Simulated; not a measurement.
# How the magnetic order of EuO melts

EuO (space group Fm3̄m, No. 225); a = 5.144 Å. Classical Heisenberg spins (512 of them), simulated by Monte Carlo with exchange couplings computed with PBEsol with a Hubbard term (U − J = 6.0 eV on Eu, a chosen value on which the result depends).

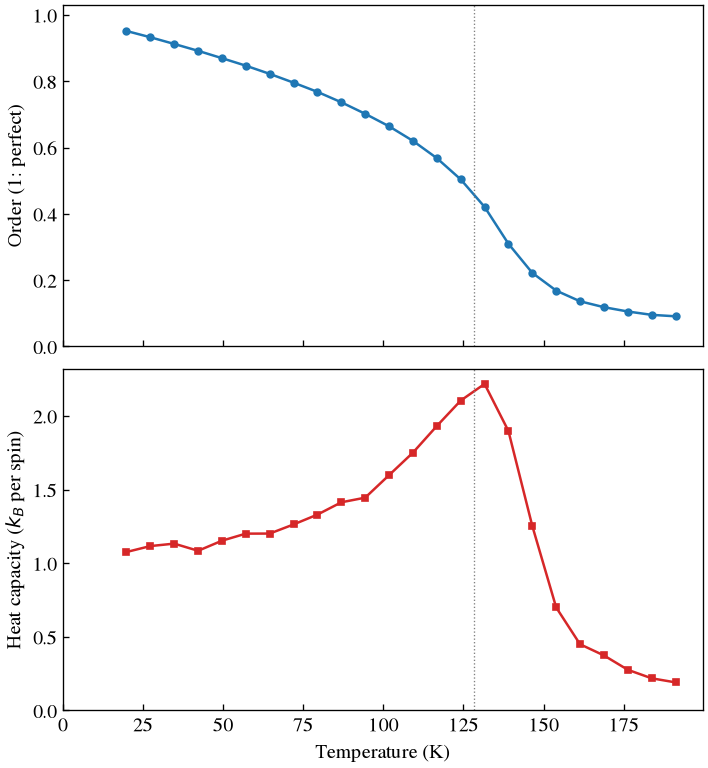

The heat capacity peaks near 128 K, where the ferromagnetic order breaks down. Mean-field theory with the same couplings puts the transition at 165 K, about 30 % higher, because it leaves out the fluctuations of neighbouring spins. The measured transition lies at 69 K. Above the peak a little order remains because the simulated piece of crystal is finite, and the scatter of the points is statistical. Towards low temperature the heat capacity tends to one k_B per spin, not to zero: the spins are classical vectors.

Measured cost: 66 s on 4 threads of Arm Neoverse N1, shared host (SCF, exchange couplings and bands, from a saved state, PBEsol+U, spin-polarised, EuO, 2 atoms, k-mesh 10×10×10, cutoff 420 eV). The earlier runs whose files it reads are not counted.
